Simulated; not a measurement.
# SiO2 (P3_121): the host for defect calculations, part 2 of 2

Aim: the runs on the perfect crystal SiO2 (P3_121) that a defect calculation needs first.

Plane-wave PAW DFT, PBEsol; single point of the host's primitive cell on a dense mesh; PAW set soft_1 (the session's first sound run).

So far: The structure; Primitive cell on a dense mesh; Self-consistent run; Defect free supercell relaxed from its symmetric sites.

## 5. Defect free supercell relaxed from displaced atoms

This step: plane-wave PAW DFT, PBEsol; relaxation of the defect-free supercell from random displacements, a test of the host's stability; PAW set soft_1.

The input, pristine.rattled/input.yaml:

```yaml
crystal:
  lattice:
    - [-2.4742015218, 4.2854427439, 5.4413215853]
    - [4.9484030435, 0.0, 5.4413215853]
    - [4.9484030435, 8.5708854877, 0.0]
  atoms:
    - { symbol: Si, position: [0.0, 0.0, 0.2648580207] }
    - { symbol: Si, position: [0.5, 0.5, 0.0148580206] }
    - { symbol: Si, position: [0.0684753127, 0.598191354, 0.200904323] }
    - { symbol: Si, position: [0.5684753127, 0.098191354, 0.450904323] }
    - { symbol: Si, position: [0.4315246873, 0.901808646, 0.2842376564] }
    - { symbol: Si, position: [0.9315246873, 0.401808646, 0.0342376564] }
    - { symbol: O, position: [0.4653950339, 0.3199925218, 0.4735454913] }
    - { symbol: O, position: [0.9653950339, 0.8199925218, 0.2235454913] }
    - { symbol: O, position: [0.1929021967, 0.9258186923, 0.3308476456] }
    - { symbol: O, position: [0.6929021967, 0.4258186923, 0.0808476456] }
    - { symbol: O, position: [0.0197841029, 0.4322701194, 0.3565661963] }
    - { symbol: O, position: [0.5197841029, 0.9322701194, 0.1065661964] }
    - { symbol: O, position: [0.0346049661, 0.1800074782, 0.1162392691] }
    - { symbol: O, position: [0.5346049661, 0.6800074782, 0.3662392691] }
    - { symbol: O, position: [0.4802158971, 0.0677298806, 0.3325933075] }
    - { symbol: O, position: [0.9802158971, 0.5677298806, 0.0825933075] }
    - { symbol: O, position: [0.3070978033, 0.5741813077, 0.1402080901] }
    - { symbol: O, position: [0.8070978033, 0.0741813077, 0.3902080901] }
    - { symbol: Si, position: [0.0, 0.0, 0.7648580206] }
    - { symbol: Si, position: [0.5, 0.5, 0.5148580206] }
    - { symbol: Si, position: [0.0684753127, 0.598191354, 0.700904323] }
    - { symbol: Si, position: [0.5684753127, 0.098191354, 0.950904323] }
    - { symbol: Si, position: [0.4315246873, 0.901808646, 0.7842376564] }
    - { symbol: Si, position: [0.9315246873, 0.401808646, 0.5342376564] }
    - { symbol: O, position: [0.4653950339, 0.3199925218, 0.9735454913] }
    - { symbol: O, position: [0.9653950339, 0.8199925218, 0.7235454913] }
    - { symbol: O, position: [0.1929021967, 0.9258186923, 0.8308476456] }
    - { symbol: O, position: [0.6929021967, 0.4258186923, 0.5808476456] }
    - { symbol: O, position: [0.0197841029, 0.4322701194, 0.8565661964] }
    - { symbol: O, position: [0.5197841029, 0.9322701194, 0.6065661964] }
    - { symbol: O, position: [0.0346049661, 0.1800074782, 0.6162392691] }
    - { symbol: O, position: [0.5346049661, 0.6800074782, 0.8662392691] }
    - { symbol: O, position: [0.4802158971, 0.0677298806, 0.8325933075] }
    - { symbol: O, position: [0.9802158971, 0.5677298806, 0.5825933075] }
    - { symbol: O, position: [0.3070978033, 0.5741813077, 0.6402080901] }
    - { symbol: O, position: [0.8070978033, 0.0741813077, 0.8902080901] }
basis:
  ecutwfc: 420
  xc_grid: 2
hamiltonian:
  xc: pbesol
  pseudopotentials: { kind: paw, paw: { folder: soft_1 }, xc_functional: pbe }
kpoints:
  mp_grid: { grid: [1, 1, 1], shift: [0.25, 0.25, 0.25] }
scf:
  occupations: { method: fermi_dirac, width: 0.01 }
  max_iter: 80
output:
  forces: true
relax:
  f_tol: 0.01
  max_steps: 120
  random_displacement: { amplitude: 0.08, seed: 1257 }
checkpoint:
  write: "../pristine.rattled.run"
  compress: false
  write_wavefunctions: false
  write_every: 100000
```

Started as:

```sh
> dft run input.yaml --threads 4 --pin off --max-ram 15073MiB --backend cpu --events-out ev --progress --plain --runs-dir out
```

Numbers of over 12 decimals in the logs are rounded to 6 here.

Output:

```text
[...]
Crystal: 36 atoms, lattice volume = 461.557 Å³
Basis set: ecut = 420 eV, 8991 PW (Γ), exchange–correlation on 100×100×144 points (8 copies of the dense FFT grid, shifted against one another)
Bands: 132, of which v1, the nominal top of the filled ones, is band 96 counted from 1 (95 counted from 0)
Symmetry: 1 space group operations
k-points: 1
[...]
SCF iter   1: F=—  HF=-20973.775912 eV  |F-HF|=—  |Δ(HF+E_count)|=         —  Δρ=1.25e-1  dr2=6.53e1  ethr=3.10e-3  ⟨swp⟩=6.0  Hψ=590  notcnv=0  defer=14
[...]
SCF iter   9: F=-20955.312131 eV  HF=-20955.312130 eV  |F-HF|=3.10e-7  |Δ(HF+E_count)|=   1.61e-5  Δρ=1.82e-5  dr2=1.16e-6  ethr=1.30e-9  ⟨swp⟩=5.0  Hψ=492  notcnv=0
SCF 1 converged in 9 iterations: F = -20955.312131 eV  dr2 = 1.16e-6
[...]
relax step   1: F+E_penalty+E_count = -20955.31213072 eV  Δ(F+E_penalty+E_count) = +0.000e0 eV  max|allowed force component| = 5.669e0 eV/Å  Δτ_max = 0.0000 Å  (9 SCF iters, dr2 threshold 2.50e-6 eV, accepted)
[... the SCF cycles and remarks between the steps are left out from here to the last step ...]
relax step   2: F+E_penalty+E_count = -20957.78663781 eV  Δ(F+E_penalty+E_count) = -2.475e0 eV  max|allowed force component| = 3.645e0 eV/Å  Δτ_max = 0.0489 Å  (6 SCF iters, dr2 threshold 1.00e-4 eV, accepted)
relax step   3: F+E_penalty+E_count = -20959.49004401 eV  Δ(F+E_penalty+E_count) = -1.703e0 eV  max|allowed force component| = 7.314e-2 eV/Å  Δτ_max = 0.0795 Å  (7 SCF iters, dr2 threshold 1.00e-4 eV, accepted)
relax step   4: F+E_penalty+E_count = -20959.49626388 eV  Δ(F+E_penalty+E_count) = -6.220e-3 eV  max|allowed force component| = 5.234e-3 eV/Å  Δτ_max = 0.0369 Å  (7 SCF iters, dr2 threshold 3.34e-7 eV, accepted)
[...]
SCF iter   2: F=-20959.496264 eV  HF=-20959.496264 eV  |F-HF|=3.44e-8  |Δ(HF+E_count)|=   9.66e-5  Δρ=2.10e-6  dr2=2.23e-8  ethr=4.80e-11  ⟨swp⟩=5.0  Hψ=495  notcnv=0
SCF 5 converged in 2 iterations: F = -20959.496264 eV  dr2 = 2.23e-8
relax step   5: F+E_penalty+E_count = -20959.49626392 eV  Δ(F+E_penalty+E_count) = -3.196e-8 eV  max|allowed force component| = 5.234e-3 eV/Å  Δτ_max = 0.0000 Å  (2 SCF iters, accepted)
SCF converged after 2 iterations
Free energy (F): -20959.496264 eV
[...]
Internal energy: -20959.496264 eV  (E = F + TS)
E sigma→0 (E₀):  -20959.496264 eV
Fermi energy:    5.358475 eV
[...]
--- Forces (eV/Å), atoms counted from 1 ---
  atom   1  Si    -0.00137716    -0.00037817     0.00062890
  atom   2  Si     0.00282465     0.00227759     0.00125482
  atom   3  Si    -0.00144130     0.00157260    -0.00223491
  atom   4  Si     0.00149617     0.00131240    -0.00149736
  atom   5  Si     0.00154544     0.00096522     0.00247451
  atom   6  Si     0.00105252     0.00133376     0.00160081
  atom   7  O     -0.00095647    -0.00027620     0.00214803
  atom   8  O     -0.00016409     0.00188581    -0.00067819
  atom   9  O      0.00192848     0.00082242    -0.00349183
  atom  10  O      0.00029707     0.00017306    -0.00363473
  atom  11  O      0.00119413    -0.00217264     0.00079673
  atom  12  O      0.00252944    -0.00301558     0.00295121
  atom  13  O     -0.00026626    -0.00097438    -0.00238713
  atom  14  O      0.00255652     0.00102953    -0.00093068
  atom  15  O     -0.00203621     0.00017765    -0.00132795
  atom  16  O     -0.00469932    -0.00024800    -0.00103599
  atom  17  O     -0.00053935     0.00235920     0.00469122
  atom  18  O     -0.00141201     0.00038389     0.00259571
  atom  19  Si     0.00051032     0.00010579    -0.00019920
  atom  20  Si    -0.00106907     0.00173853     0.00082740
  atom  21  Si    -0.00168326     0.00266758    -0.00393087
  atom  22  Si     0.00241077     0.00011170    -0.00289836
  atom  23  Si     0.00035196     0.00145673     0.00174515
  atom  24  Si    -0.00204758    -0.00076655     0.00346479
  atom  25  O     -0.00000325     0.00038717    -0.00006740
  atom  26  O      0.00071894    -0.00124637    -0.00187733
  atom  27  O     -0.00116422    -0.00142451    -0.00502565
  atom  28  O      0.00283888    -0.00042035    -0.00331547
  atom  29  O     -0.00034172    -0.00462221     0.00202848
  atom  30  O      0.00159237    -0.00072055     0.00338123
  atom  31  O      0.00091059     0.00100892    -0.00080138
  atom  32  O      0.00148096     0.00065020     0.00114858
  atom  33  O      0.00051222    -0.00387063    -0.00338518
  atom  34  O     -0.00523448    -0.00169357     0.00103265
  atom  35  O     -0.00062622    -0.00015966     0.00359048
  atom  36  O     -0.00169089    -0.00042976     0.00236667
  max |Σ_I F_I| component: 7.78e-6 eV/Å
--- Relaxed structure (5 steps of the walk, 5 accepted, 0 SCFs on fresh bases) ---
  F+E_penalty+E_count = -20959.49626392 eV   max|allowed force component| = 5.234e-3 eV/Å
  atoms:
    - { symbol: Si, position: [0.000698, 0.000186, 0.264633] }
    - { symbol: Si, position: [0.500388, 0.499533, 0.014423] }
    - { symbol: Si, position: [0.068657, 0.598534, 0.200715] }
    - { symbol: Si, position: [0.569182, 0.097867, 0.450556] }
    - { symbol: Si, position: [0.432365, 0.901392, 0.283886] }
    - { symbol: Si, position: [0.931619, 0.402079, 0.034281] }
    - { symbol: O, position: [0.465831, 0.319689, 0.473064] }
    - { symbol: O, position: [0.966135, 0.820596, 0.222850] }
    - { symbol: O, position: [0.193732, 0.925528, 0.330500] }
    - { symbol: O, position: [0.693157, 0.425258, 0.080570] }
    - { symbol: O, position: [0.020425, 0.433016, 0.356651] }
    - { symbol: O, position: [0.520681, 0.931834, 0.106241] }
    - { symbol: O, position: [0.035209, 0.180575, 0.116324] }
    - { symbol: O, position: [0.535261, 0.679569, 0.365934] }
    - { symbol: O, position: [0.481155, 0.067259, 0.332195] }
    - { symbol: O, position: [0.979208, 0.568264, 0.083027] }
    - { symbol: O, position: [0.307303, 0.573842, 0.139557] }
    - { symbol: O, position: [0.807805, 0.073969, 0.390129] }
    - { symbol: Si, position: [0.000924, 0.000260, 0.764717] }
    - { symbol: Si, position: [0.500417, 0.499573, 0.514508] }
    - { symbol: Si, position: [0.068763, 0.598482, 0.700809] }
    - { symbol: Si, position: [0.569539, 0.097719, 0.950614] }
    - { symbol: Si, position: [0.432567, 0.901396, 0.783845] }
    - { symbol: Si, position: [0.931695, 0.402103, 0.534298] }
    - { symbol: O, position: [0.465943, 0.319559, 0.973018] }
    - { symbol: O, position: [0.966447, 0.820489, 0.723092] }
    - { symbol: O, position: [0.193866, 0.925982, 0.830643] }
    - { symbol: O, position: [0.693260, 0.425179, 0.580574] }
    - { symbol: O, position: [0.020416, 0.432867, 0.856666] }
    - { symbol: O, position: [0.520460, 0.931922, 0.606169] }
    - { symbol: O, position: [0.035245, 0.180519, 0.616270] }
    - { symbol: O, position: [0.535263, 0.679421, 0.865784] }
    - { symbol: O, position: [0.481977, 0.066918, 0.832087] }
    - { symbol: O, position: [0.979270, 0.568242, 0.583123] }
    - { symbol: O, position: [0.307419, 0.573749, 0.639744] }
    - { symbol: O, position: [0.808129, 0.074024, 0.890291] }
```

The job ended after 8.7 s (4 threads of Arm Neoverse V2, shared host; peak memory 0.64 GiB).

Step by step:

```csv
step,energy less that of the first step (eV),largest force component (eV/Å)
1,0.0000,5.6686
2,-2.4745,3.6454
3,-4.1779,0.0731
4,-4.1841,0.0052
5,-4.1841,0.0052
```

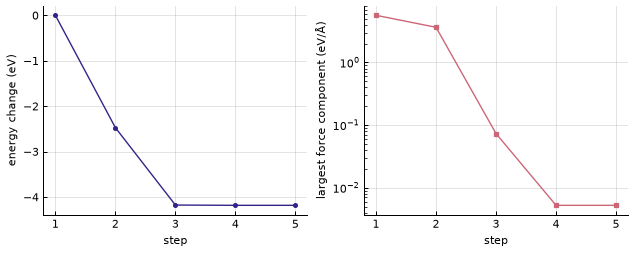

Energy and largest force along the relaxation.

The atoms that moved most (Å, from the sites as typed, ahead of the random displacement, the mean shift of all atoms taken out):

```csv
atom,dx,dy,dz,length
O34,0.010,0.000,-0.005,0.012
O16,0.010,-0.001,-0.005,0.012
O33,-0.008,0.003,0.002,0.009
O11,0.005,0.003,0.005,0.008
O29,0.005,0.003,0.004,0.007
O17,-0.003,-0.005,-0.003,0.007
O13,0.005,0.003,0.004,0.007
O31,0.004,0.003,0.004,0.006
```

Final coordinates:

```xyz
36
Lattice="-2.4742 4.2854 5.4413 4.9484 0.0000 5.4413 4.9484 8.5709 0.0000" Properties=species:S:1:pos:R:3 pbc="T T T"
Si    1.3087    2.2711    0.0048
Si    1.3052    2.2680    5.4409
Si    3.7851    2.0145    3.6304
Si    1.3055    6.3009    3.6296
Si    4.7955    4.2860    7.2574
Si   -0.1457    4.2862    7.2571
O     2.7703    6.0509    4.2743
O     2.7730    6.0503    9.7222
O     5.7360    3.6629    6.0903
O     0.7880    3.6610    6.0857
O     3.8571    3.1443    2.4673
O     3.8485    3.1419    7.9036
O     1.3821    1.1479    1.1741
O     3.8492    5.4302    6.6103
O     0.7862    4.9092    2.9841
O     0.8001    4.9080    8.4203
O     2.7699    2.5131    4.7946
O     0.2979    6.8056    4.7980
Si    3.7831    6.5583    0.0064
Si    3.7800    6.5543    5.4413
Si    6.2593    6.3012    3.6307
Si    3.7784   10.5883    3.6308
Si    7.2690    8.5720    7.2585
Si    2.3285    8.5721    7.2576
O     5.2434   10.3364    4.2742
O     5.2471   10.3392    9.7233
O     8.2128    7.9501    6.0935
O     3.2616    7.9470    6.0858
O     6.3306    7.4299    2.4665
O     6.3234    7.4258    7.9029
O     3.8556    5.4330    1.1740
O     6.3219    9.7144    6.6095
O     3.2561    9.1972    2.9867
O     3.2745    9.1945    8.4205
O     5.2442    6.8006    4.7947
O     2.7723   11.0938    4.8001
```

The relaxation ends 116 meV an atom lower than the displaced start, with a largest force component of 0.0052 eV/Å.

## 6. What came out

| Property | Result |
| --- | --- |
| supercell relaxed in its symmetry less the displaced and relaxed one | 0.000 eV |
| energy an atom at one point at (¼, ¼, ¼) less that on the dense mesh | 0.000 eV |

**Reading.** Step 5: The energy fell by 4.184 eV from the randomly displaced start; against the sites as typed, O34 ends farthest off, by 0.01 Å, once the mean shift is taken out. The displaced cell ends within 0.01 eV of the symmetric one relaxed in its symmetry, so no lower structure shows in this supercell. All at zero temperature.

[Logs are printed without paths, hosts, clocks, repeated set-up lines and the standing remarks that a program may print on its own settings, such as how far it seeks lower states.]

[Hosts, paths, dates, database ids (printed as entryN), source tags and the programs' standing remarks are cut or masked in the printed files.]

[Runs of the host that timed out are not shown.]

[For some hosts the program warned that the k-mesh of the response run may be too coarse for force constants and the static dielectric constant; such warnings are not always shown.]
